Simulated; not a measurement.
**Y_B (+1) in a 54-atom cell of BP (F-43m)**

Wanted: the geometry of Y_B at charge +1 in BP (F-43m), and the states that it brings. We take a cell of 54 host atoms with 1 B taken out and 1 Y put in.

Calculated with an electronic-structure code; plane-wave PAW DFT, r2SCAN; relaxation and single points of a defect supercell at fixed charge in a uniform background.

### Step 1. The starting structure

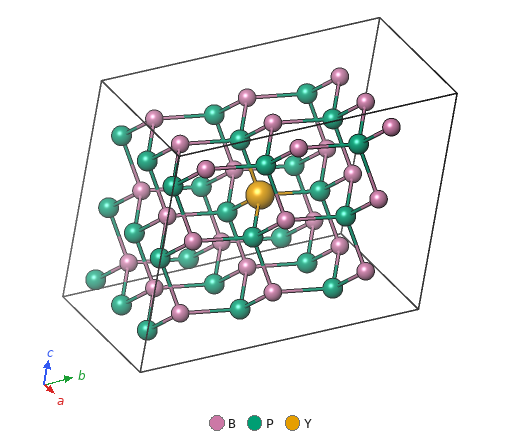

The cell as given, slightly off an axis (boron pink, phosphorus teal, yttrium orange).

The cell holds 54 atoms: 26 B, 27 P and 1 Y. Cell: a = 9.623 Å, b = 9.623 Å, c = 9.623 Å, α = 60.0°, β = 60.0°, γ = 60.0°. It derives from BP (space group F-43m). Nearest the centre at fractional (0.667, 0.333, 0.667): Y47 at 0.00 Å, P22 at 1.96 Å, P24 at 1.96 Å, P40 at 1.96 Å, P28 at 1.96 Å, B41 at 3.21 Å, B53 at 3.21 Å, B35 at 3.21 Å. The cell carries charge +1.

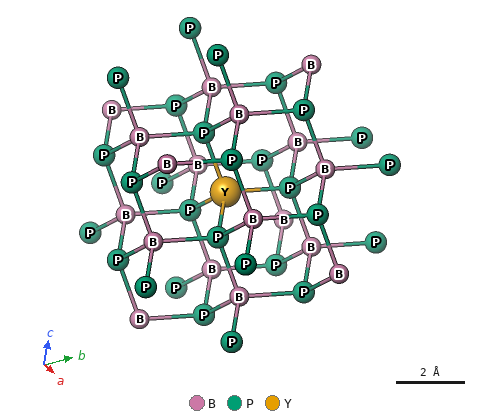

The atoms within 5 Å of the centre.

As a file:

```xyz
54
Lattice="0.0000 6.8046 6.8046 6.8046 0.0000 6.8046 6.8046 6.8046 0.0000" Properties=species:S:1:pos:R:3 pbc="T T T"
B     0.0000    0.0000    0.0000
P     3.4023    3.4023    3.4023
B     2.2682    2.2682    0.0000
P     5.6705    5.6705    3.4023
B     4.5364    4.5364    0.0000
P     7.9386    7.9386    3.4023
B     2.2682    0.0000    2.2682
P     5.6705    3.4023    5.6705
B     4.5364    2.2682    2.2682
P     7.9386    5.6705    5.6705
B     6.8046    4.5364    2.2682
P    10.2068    7.9386    5.6705
B     4.5364    0.0000    4.5364
P     7.9386    3.4023    7.9386
B     6.8046    2.2682    4.5364
P    10.2068    5.6705    7.9386
B     9.0727    4.5364    4.5364
P    12.4750    7.9386    7.9386
B     0.0000    2.2682    2.2682
P     3.4023    5.6705    5.6705
B     2.2682    4.5364    2.2682
P     5.6705    7.9386    5.6705
B     4.5364    6.8046    2.2682
P     7.9386   10.2068    5.6705
B     2.2682    2.2682    4.5364
P     5.6705    5.6705    7.9386
B     4.5364    4.5364    4.5364
P     7.9386    7.9386    7.9386
B     6.8046    6.8046    4.5364
P    10.2068   10.2068    7.9386
B     4.5364    2.2682    6.8046
P     7.9386    5.6705   10.2068
B     6.8046    4.5364    6.8046
P    10.2068    7.9386   10.2068
B     9.0727    6.8046    6.8046
P    12.4750   10.2068   10.2068
B     0.0000    4.5364    4.5364
P     3.4023    7.9386    7.9386
B     2.2682    6.8046    4.5364
P     5.6705   10.2068    7.9386
B     4.5364    9.0727    4.5364
P     7.9386   12.4750    7.9386
B     2.2682    4.5364    6.8046
P     5.6705    7.9386   10.2068
B     4.5364    6.8046    6.8046
P     7.9386   10.2068   10.2068
Y     6.8046    9.0727    6.8046
P    10.2068   12.4750   10.2068
B     4.5364    4.5364    9.0727
P     7.9386    7.9386   12.4750
B     6.8046    6.8046    9.0727
P    10.2068   10.2068   12.4750
B     9.0727    9.0727    9.0727
P    12.4750   12.4750   12.4750
```

Known beforehand: the electronic dielectric constant, 9.31, and the static one, 9.42, computed on the host (DFPT, PBEsol, on the r2SCAN cell), and a cell off the functional's own equilibrium shifts the ionic part.

The cell's shortest repeat is 9.6 Å.

Spin is on, and the cell's moment is fixed at 1 μB.

### Step 2. Relaxing the atoms, r2SCAN

Random displacements of about 0.05 Å break the site symmetry at the start, so that the relaxation can reach a distorted minimum if there is one. Forces are taken on a 2×2×2 shifted mesh. The cell holds 1 electron fewer than the neutral one, with a uniform background that keeps it neutral on the whole. The electron count is odd, so at least one spin is unpaired; this run locks the moment at 1 μB.

The input, qp1_M1.relax/input.yaml:

```yaml
crystal:
  lattice:
    - [0.0, 2.26818541, 2.26818541]
    - [2.26818541, 0.0, 2.26818541]
    - [2.26818541, 2.26818541, 0.0]
  atoms:
    - { symbol: B, position: [0.0, 0.0, 0.0] }
    - { symbol: P, position: [0.75, 0.75, 0.75] }
  supercell: [3, 3, 3]
  defects: [{ substitution: { at: 46, symbol: "Y" } }]
total_charge: 1
basis:
  ecutwfc: 500
  xc_grid: 2
hamiltonian:
  xc: r2scan
  pseudopotentials: { kind: paw, paw: { folder: soft_1 } }
kpoints:
  mp_grid: { grid: [2, 2, 2], shift: [0.5, 0.5, 0.5] }
magnetization:
  spin_polarized: true
  initial_magnetization: 1
  spin_locking: { lock_magnetization: hard }
scf:
  occupations: { method: fixed }
  max_iter: 100
output:
  forces: true
  charged_corrections: { epsilon: 9.31, static_epsilon: 9.42 }
relax:
  f_tol: 0.02
  max_steps: 80
  random_displacement: { amplitude: 0.05, seed: 6852 }
checkpoint:
  write: "../qp1_M1.relax.run"
  compress: false
  write_wavefunctions: true
  write_every: 100000
```

On the command line:

```bash
dft run input.yaml --threads 4 --pin off --max-ram 7536MiB --backend cpu --events-out ev --progress --plain --runs-dir out
```

Numbers of over 12 decimals in the logs are rounded to 6 here.

The log of the run:

```text
[... repeated set-up lines and file paths are left out, and long positions are rounded to six places ...]
Warning: This run holds its total moment fixed (magnetization.spin_locking.lock_magnetization: hard) and mixes its density by anderson or broyden (scf.mixing.algorithm, typed or taken by auto). [...]
Engine: dft, aarch64-unknown-linux-gnu
Pseudopotentials: kind: paw
Pseudopotential: B, paw, valence charge 3, recommended cutoff 500 eV (meta_gga), soft_1/B.paw
Pseudopotential: P, paw, valence charge 5, recommended cutoff 500 eV (meta_gga), soft_1/P.paw
Pseudopotential: Y, paw, valence charge 11, recommended cutoff 500 eV (meta_gga), soft_1/Y.paw
Functional definition: r2SCAN
  parameter k0 = 0.174
  parameter k1 = 0.065
  parameter a1 = 4.9479
  exchange = r2scan_x(k0 = k0, k1 = k1, a1 = a1)
  correlation = r2scan_c
Crystal: 54 atoms, lattice volume = 630.129 Å³
Basis set: ecut = 500 eV, 16049 PW (Γ), exchange–correlation on 144×144×144 points (8 copies of the dense FFT grid, shifted against one another)
Bands: 166, of which v1, the nominal top of the filled ones, is band 112 counted from 1 (111 counted from 0)
Symmetry: 1 space group operations
k-points: 4 of 8 (time reversal used)
Non-local potential: B, projectors of the file, l = 0: 2, l = 1: 2, l = 2: 1
Non-local potential: P, projectors of the file, l = 0: 2, l = 1: 2, l = 2: 1
Non-local potential: Y, projectors of the file, l = 0: 3, l = 1: 2, l = 2: 2, l = 3: 1
PAW form: soft (Blöchl's): semilocal exchange-correlation on the pseudo side does not see the compensation charge
PAW frozen core: B, regenerated for the run's functional (the file was generated under x = pbe(κ = 0.804, μ = 0.219515), c = pbe(β = 0.066725))
PAW frozen core: P, regenerated for the run's functional (the file was generated under x = pbe(κ = 0.804, μ = 0.219515), c = pbe(β = 0.066725))
PAW frozen core: Y, regenerated for the run's functional (the file was generated under x = pbe(κ = 0.804, μ = 0.219515), c = pbe(β = 0.066725))
PAW one-centre angular grid: B, 302 points (default); XC on 223 of its mesh's 2233 points in the sphere
PAW one-centre angular grid: P, 302 points (default); XC on 160 Gauss nodes
PAW one-centre angular grid: Y, 590 points (default); XC on 160 Gauss nodes
Initial density: superposition of atomic densities (chi_scale 0.1, normalization cell, long waves kept (reshape's long-wave potential 0.10 eV rms))
Starting moments: Σ|m| = 1 μB on 54 of 54 sites
Initial wavefunctions: pseudopotential atomic-orbital guess
Functional: x = r2scan, c = r2scan; τ floored in thin density (d = 2e-4 eV/Å³)
SCF iter   1: F=—  HF=-28464.468036 eV  |F-HF|=—  |Δ(HF+E_count)|=         —  Δρ=4.86e-2 (↑4.86e-2 ↓4.75e-2)  dr2=1.59e2  dr2_τ=2.14e0  dr2_m=6.00e-3  M=1.000 μB ∫|m|=1.000 μB  β_m=1.20  ethr=3.10e-3  ⟨swp⟩=5.0  Hψ=5319  notcnv=0  defer=416
preconditioner: auto → Resta (q_TF=auto, 2.295 Å⁻¹)  ε∞=4.7  [insulator: Δε(μ)=0.091 eV  Ē_g=11.348 eV  n_scr=136 (ndim 8)  ℏωp=21.7 eV  f_vac=0.000  ε∞_Penn≈4.7]
spin=Collinear: Resta preconditioning applied to the charge; magnetization (m = ρ↑ − ρ↓) channel mixes plain (no charge-response kernel on spin).
SCF iter   2: F=—  HF=-28444.940649 eV  |F-HF|=—  |Δ(HF+E_count)|=    1.95e1  Δρ=3.06e-2 (↑3.06e-2 ↓3.03e-2)  dr2=2.57e1  dr2_τ=4.98e-1  dr2_m=9.37e-3  M=1.000 μB ∫|m|=1.025 μB  β_m=1.20  ethr=3.10e-3  ⟨swp⟩=5.0  Hψ=2467  notcnv=0  defer=419  κ⁻¹=1.0e0(r=1)
SCF iter   3: F=—  HF=-28443.081410 eV  |F-HF|=—  |Δ(HF+E_count)|=    1.86e0  Δρ=1.98e-2 (↑1.97e-2 ↓1.98e-2)  dr2=9.62e0  dr2_τ=3.00e-2  dr2_m=4.69e-3  M=1.000 μB ∫|m|=1.069 μB  β_m=1.20  ethr=3.10e-3  ⟨swp⟩=3.8  Hψ=2123  notcnv=0  defer=419  κ⁻¹=3.5e-2(r=2)
SCF iter   4: F=—  HF=-28442.012121 eV  |F-HF|=—  |Δ(HF+E_count)|=    1.07e0  Δρ=7.17e-3 (↑7.17e-3 ↓7.12e-3)  dr2=1.34e0  dr2_τ=5.12e-3  dr2_m=2.53e-3  M=1.000 μB ∫|m|=1.126 μB  β_m=1.20  ethr=3.10e-3  ⟨swp⟩=3.2  Hψ=2213  notcnv=0  defer=416  κ⁻¹=5.8e-3(r=3)
SCF iter   5: F=—  HF=-28441.969466 eV  |F-HF|=—  |Δ(HF+E_count)|=   4.27e-2  Δρ=3.07e-3 (↑3.07e-3 ↓3.03e-3)  dr2=2.59e-1  dr2_τ=1.01e-3  dr2_m=1.30e-3  M=1.000 μB ∫|m|=1.107 μB  β_m=1.20  ethr=6.03e-4  ⟨swp⟩=3.2  Hψ=1836  notcnv=0  defer=420  κ⁻¹=7.9e-4(r=4)
SCF iter   6: F=—  HF=-28441.973853 eV  |F-HF|=—  |Δ(HF+E_count)|=   4.39e-3  Δρ=1.15e-3 (↑1.15e-3 ↓1.09e-3)  dr2=4.78e-2  dr2_τ=4.64e-4  dr2_m=2.94e-4  M=1.000 μB ∫|m|=1.078 μB  β_m=1.20  ethr=1.16e-4  ⟨swp⟩=3.0  Hψ=1849  notcnv=0  defer=420  κ⁻¹=1.3e-4(r=5)
SCF iter   7: F=—  HF=-28441.975134 eV  |F-HF|=—  |Δ(HF+E_count)|=   1.28e-3  Δρ=6.00e-4 (↑6.00e-4 ↓5.33e-4)  dr2=4.67e-3  dr2_τ=1.19e-4  dr2_m=2.20e-4  M=1.000 μB ∫|m|=1.077 μB  β_m=1.20  ethr=2.14e-5  ⟨swp⟩=3.0  Hψ=1969  notcnv=0  defer=420  κ⁻¹=2.4e-5(r=6)
SCF iter   8: F=—  HF=-28441.976901 eV  |F-HF|=—  |Δ(HF+E_count)|=   1.77e-3  Δρ=3.73e-4 (↑3.37e-4 ↓3.73e-4)  dr2=2.03e-3  dr2_τ=4.25e-5  dr2_m=5.15e-5  M=1.000 μB ∫|m|=1.077 μB  β_m=1.20  ethr=2.09e-6  ⟨swp⟩=2.4  Hψ=2189  notcnv=0  defer=420  κ⁻¹=7.1e-6(r=7)
SCF iter   9: F=—  HF=-28441.977624 eV  |F-HF|=—  |Δ(HF+E_count)|=   7.23e-4  Δρ=2.14e-4 (↑2.13e-4 ↓2.14e-4)  dr2=6.99e-4  dr2_τ=1.38e-5  dr2_m=1.57e-6  M=1.000 μB ∫|m|=1.079 μB  β_m=1.20  ethr=9.10e-7  ⟨swp⟩=2.5  Hψ=1847  notcnv=0  defer=420  κ⁻¹=1.9e-6(r=8)
SCF iter  10: F=—  HF=-28441.977898 eV  |F-HF|=—  |Δ(HF+E_count)|=   2.74e-4  Δρ=8.02e-5 (↑8.02e-5 ↓7.92e-5)  dr2=9.78e-5  dr2_τ=1.64e-6  dr2_m=5.84e-6  M=1.000 μB ∫|m|=1.080 μB  β_m=1.20  ethr=3.14e-7  ⟨swp⟩=2.0  Hψ=1817  notcnv=0  defer=420  κ⁻¹=2.8e-6(r=8)
SCF iter  11: F=—  HF=-28441.977941 eV  |F-HF|=—  |Δ(HF+E_count)|=   4.34e-5  Δρ=5.60e-5 (↑4.84e-5 ↓5.60e-5)  dr2=4.99e-5  dr2_τ=5.27e-7  dr2_m=1.52e-6  M=1.000 μB ∫|m|=1.079 μB  β_m=1.20  ethr=4.39e-8  ⟨swp⟩=2.0  Hψ=1823  notcnv=0  defer=420  κ⁻¹=2.0e-6(r=8)
SCF iter  12: F=—  HF=-28441.977956 eV  |F-HF|=—  |Δ(HF+E_count)|=   1.48e-5  Δρ=2.14e-5 (↑2.14e-5 ↓1.88e-5)  dr2=5.31e-6  dr2_τ=8.71e-8  dr2_m=3.20e-7  M=1.000 μB ∫|m|=1.079 μB  β_m=1.20  ethr=4.48e-9  ⟨swp⟩=3.0  Hψ=4578  notcnv=0  κ⁻¹=4.0e-6(r=8)
SCF iter  13: F=—  HF=-28441.977959 eV  |F-HF|=—  |Δ(HF+E_count)|=   3.32e-6  Δρ=6.63e-6 (↑6.63e-6 ↓6.02e-6)  dr2=8.09e-7  dr2_τ=2.09e-8  dr2_m=7.18e-8  M=1.000 μB ∫|m|=1.079 μB  β_m=1.20  ethr=2.38e-9  ⟨swp⟩=4.1  Hψ=3222  notcnv=0  κ⁻¹=5.1e-6(r=8)
SCF iter  14: F=-28441.977959 eV  HF=-28441.977960 eV  |F-HF|=1.42e-7  |Δ(HF+E_count)|=   2.26e-7  Δρ=3.31e-6 (↑3.19e-6 ↓3.31e-6)  dr2=2.11e-7  dr2_τ=9.05e-9  dr2_m=7.01e-9  M=1.000 μB ∫|m|=1.079 μB  ethr=3.63e-10  ⟨swp⟩=4.0  Hψ=3205  notcnv=0
SCF 1 converged in 14 iterations: F = -28441.977959 eV  dr2 = 2.11e-7
[...]
SCF iter   6: F=—  HF=-28458.252138 eV  |F-HF|=—  |Δ(HF+E_count)|=   2.09e-4  Δρ=1.70e-5 (↑1.70e-5 ↓1.66e-5)  dr2=5.74e-6  dr2_τ=7.61e-8  dr2_m=4.31e-8  M=1.000 μB ∫|m|=1.160 μB  β_m=1.20  ethr=8.65e-9  ⟨swp⟩=2.2  Hψ=1828  notcnv=0  defer=420  κ⁻¹=5.8e-5(r=5)
SCF iter   7: F=—  HF=-28458.252139 eV  |F-HF|=—  |Δ(HF+E_count)|=   1.60e-6  Δρ=6.76e-6 (↑6.55e-6 ↓6.76e-6)  dr2=5.75e-7  dr2_τ=1.50e-8  dr2_m=3.05e-8  M=1.000 μB ∫|m|=1.160 μB  β_m=1.20  ethr=2.57e-9  ⟨swp⟩=2.8  Hψ=1833  notcnv=0  defer=420  κ⁻¹=8.7e-6(r=6)
SCF iter   8: F=—  HF=-28458.252139 eV  |F-HF|=—  |Δ(HF+E_count)|=   3.63e-7  Δρ=4.20e-6 (↑4.13e-6 ↓4.20e-6)  dr2=2.41e-7  dr2_τ=4.39e-9  dr2_m=4.00e-9  M=1.000 μB ∫|m|=1.160 μB  β_m=1.20  ethr=2.58e-10  ⟨swp⟩=2.9  Hψ=1841  notcnv=0  defer=420  κ⁻¹=2.2e-6(r=7)
SCF iter   9: F=—  HF=-28458.252140 eV  |F-HF|=—  |Δ(HF+E_count)|=   1.07e-7  Δρ=1.69e-6 (↑1.69e-6 ↓1.64e-6)  dr2=2.90e-8  dr2_τ=7.10e-10  dr2_m=3.04e-9  M=1.000 μB ∫|m|=1.160 μB  β_m=1.20  ethr=4.48e-11  ⟨swp⟩=3.0  Hψ=4346  notcnv=0  κ⁻¹=5.5e-7(r=8)
SCF iter  10: F=—  HF=-28458.252140 eV  |F-HF|=—  |Δ(HF+E_count)|=   3.77e-8  Δρ=6.52e-7 (↑6.07e-7 ↓6.52e-7)  dr2=7.48e-9  dr2_τ=9.37e-11  dr2_m=2.70e-10  M=1.000 μB ∫|m|=1.160 μB  β_m=1.20  ethr=1.30e-11  ⟨swp⟩=4.4  Hψ=3268  notcnv=0  κ⁻¹=7.8e-7(r=8)
SCF iter  11: F=-28458.252140 eV  HF=-28458.252140 eV  |F-HF|=5.97e-10  |Δ(HF+E_count)|=   3.44e-9  Δρ=3.28e-7 (↑3.28e-7 ↓3.20e-7)  dr2=2.15e-9  dr2_τ=2.20e-11  dr2_m=1.77e-11  M=1.000 μB ∫|m|=1.160 μB  ethr=3.35e-12  ⟨swp⟩=4.0  Hψ=3150  notcnv=0
SCF 11 converged in 11 iterations: F = -28458.252140 eV  dr2 = 2.15e-9
relax step  11: F+E_penalty+E_count = -28458.25213964 eV  Δ(F+E_penalty+E_count) = -3.022e-3 eV  max|allowed force component| = 1.543e-2 eV/Å  Δτ_max = 0.0313 Å  (11 SCF iters, accepted)
NSCF: frozen V_eff on 4 k-points
the band table was solved once a step of the walk had ended and its energy, with any forces and stress, was formed, with the checks that follow a solve (8045 applications of the Hamiltonian). They found nothing against the state; [...]
iter 1 solved again at ethr=1.00e-12 eV; its pass at ethr=3.10e-3 eV (dr2=2.15e-9 eV) is discarded
SCF iter   1: F=—  HF=-28458.252140 eV  |F-HF|=—  |Δ(HF+E_count)|=         —  Δρ=3.27e-7 (↑3.27e-7 ↓3.20e-7)  dr2=2.15e-9  dr2_τ=2.20e-11  dr2_m=1.73e-11  M=1.000 μB ∫|m|=1.160 μB  β_m=1.20  ethr=1.00e-12  ⟨swp⟩=2.5  Hψ=4541  notcnv=0
SCF iter   2: F=-28458.252140 eV  HF=-28458.252140 eV  |F-HF|=4.98e-10  |Δ(HF+E_count)|=  4.80e-10  Δρ=2.41e-7 (↑2.41e-7 ↓2.40e-7)  dr2=1.11e-9  dr2_τ=1.17e-11  dr2_m=8.14e-13  M=1.000 μB ∫|m|=1.160 μB  ethr=1.00e-12  ⟨swp⟩=2.0  Hψ=2252  notcnv=0
SCF 12 converged in 2 iterations: F = -28458.252140 eV  dr2 = 1.11e-9
NSCF: frozen V_eff on 4 k-points
the band table was solved once a step of the walk had ended and its energy, with any forces and stress, was formed, with the checks that follow a solve (4942 applications of the Hamiltonian). They found nothing against the state; [...]
SCF converged after 2 iterations
Stability not checked: this state was not tested for a lower state beside it, because the mixer in use, unlike msr1, does not test its closes by its own steps (another_mixer; see scf.mixing.algorithm and scf.lower_state_search)
Magnetization: 1.0000 μB (112.0000 up, 111.0000 down)
Absolute magnetization: 1.1640 μB (∫|ρ↑−ρ↓|, with the PAW one-centre terms)
Spin contamination: 0.0093 ħ² per cell (⟨S²⟩ above its minimum at these occupations)
Per-site moments (μB) at R_I (Å): [(0.000336244, 0.807668), (0.000411606, 0.798488), (0.00142786, 0.808500), [... 51 left out ...]
Free energy (F): -28458.252140 eV
Harris-Foulkes:  -28458.252140 eV  (|F-HF|=4.98e-10)
Internal energy: -28458.252140 eV  (E = F + TS)
E sigma→0 (E₀):  -28458.252140 eV
Fermi energy:    10.036921 (↑ 10.036921, ↓ 9.694956) eV
--- Per-component energies (eV) ---
  E_band       = 467.460823
  E_kinetic    = 3543.280576
  E_local      = -2200.012106  (includes V_loc(G=0)·N_el)
  E_nonlocal   = 1069.980537
  E_hartree    = 676.074584
  E_xc         = -2884.196692
  E_vxc        = -3134.196167  (∫ρ·V_xc dr)
  E_paw        = -20184.842888  (= ΣΔE_a)
  E_vpaw       = -307.968687  (= ΣTr[D̂ρ^β])
  E_aug_tail   = 0.000012  (compensation charges beyond the density's cutoff)
  E_vtau       = 144.227477  (kinetic-family band-sum trace: ∫τ·v_τ [+ j·A + Jᵃ·Aᵃ] dr)
  E_ewald      = -8475.449972
  E_core_change = -3.086191  (= ΣΔE_core)
  E_smearing   = -0.000000  (= −TS)
  E_closure    = 0.000000  (closes the sum)
  E_deformation_potential = 16.874754  (in the stress; not in F)
  Σ components = -28458.252140   (vs F -28458.252140, Δ=0.00e0)
--- Forces (eV/Å), atoms counted from 1 ---
  atom   1  B      0.00140174    -0.00002136     0.00160206
  atom   2  P     -0.00009580     0.00500483     0.00040335
  [... 19 atoms left out ...]
  atom  22  P      0.00152926    -0.01418431    -0.00219891
  [... 1 atom left out ...]
  atom  24  P      0.00331711     0.01210822    -0.00246987
  atom  25  B      0.00257674    -0.00395317    -0.00032594
  [... 2 atoms left out ...]
  atom  28  P      0.01098720     0.01535337     0.01041278
  atom  29  B     -0.00140819    -0.00265243    -0.00463618
  [... 5 atoms left out ...]
  atom  35  B     -0.00066889    -0.00071972    -0.00375171
  [... 4 atoms left out ...]
  atom  40  P      0.00242775     0.00328613    -0.00091681
  atom  41  B     -0.00051980     0.00734455    -0.00098314
  [... 3 atoms left out ...]
  atom  45  B     -0.00475870    -0.00260587    -0.00228493
  [... 1 atom left out ...]
  atom  47  Y     -0.00085894     0.00555905     0.00397645
  [... 7 atoms left out ...]
  max |Σ_I F_I| component: 5.78e-3 eV/Å
--- Charged-cell corrections in eV (Makov–Payne, q = +1.000 e, ε = 9.420) ---
  F (periodic)     = -28458.252140  (uncorrected; the corrections below are reported, never added to it)
  E_corr1          = +0.257494  (monopole, q²α_M/2εL)
  F Makov-Payne    = -28457.994645  (F + E_corr1; no measured alignment; for a localised charge, not one spread in a band: unchecked)
  no potential alignment in this run, which stands beside a crystal: run the host's input off dft write-host-input, and read the two finished runs by dft place-levels (neither reads a slab, a wire or a sheet, whose cell leaves a vacuum)
--- Band table (eV; the first three rows and the last of 8) ---
  k-point 0 ↑: bands = ["-33.4277", "-13.3458", "-13.0971", "-12.9655", [... 158 left out ...] "16.1822", "16.3101", "16.4155", "16.4988"]
  k-point 1 ↑: bands = ["-33.4277", "-13.3459", "-13.0972", "-12.9655", [... 158 left out ...] "15.9304", "16.0060", "16.0901", "16.1384"]
  [... further k-points left out ...]
--- Relaxed structure (11 steps of the walk, 10 accepted, 0 SCFs on fresh bases) ---
  F+E_penalty+E_count = -28458.25213964 eV   max|allowed force component| = 1.543e-2 eV/Å
  atoms:
    - { symbol: B, position: [0.002605, -0.001838, 0.001283] }
    - { symbol: P, position: [0.251479, 0.249897, 0.248371] }
    [... 19 atoms left out ...]
    - { symbol: P, position: [0.557602, 0.200669, 0.555322] }
    [... 1 atom left out ...]
    - { symbol: P, position: [0.585967, 0.235465, 0.942892] }
    - { symbol: B, position: [0.338296, 0.330171, 0.001204] }
    [... 2 atoms left out ...]
    - { symbol: P, position: [0.561407, 0.677100, 0.558735] }
    - { symbol: B, position: [0.325801, 0.328656, 0.667523] }
    [... 5 atoms left out ...]
    - { symbol: B, position: [0.327395, 0.676296, 0.667625] }
    [... 4 atoms left out ...]
    - { symbol: P, position: [0.918572, 0.250773, 0.579470] }
    - { symbol: B, position: [0.676211, -0.015786, 0.677707] }
    [... 3 atoms left out ...]
    - { symbol: B, position: [0.671977, 0.329672, 0.329610] }
    [... 1 atom left out ...]
    - { symbol: Y, position: [0.583825, 0.383286, 0.642269] }
    [... 7 atoms left out ...]
```

Elapsed: 14 min, on 4 threads of Arm Neoverse V1, shared host; peak memory 3.7 GiB; 55 min of CPU time.

(Continued in part 2 of 2.)

[Logs are printed without paths, hosts, clocks, repeated set-up lines and the standing remarks that a program may print on its own settings, such as how far it seeks lower states.]

[Hosts, paths, dates, database ids (printed as entryN), source tags and the programs' standing remarks are cut or masked in the printed files.]

[A defect's name tells the site on which it was built; relaxed atoms can leave that site.]

[For some hosts the program warned that the k-mesh of the response run may be too coarse for force constants and the static dielectric constant; such warnings are not shown here.]
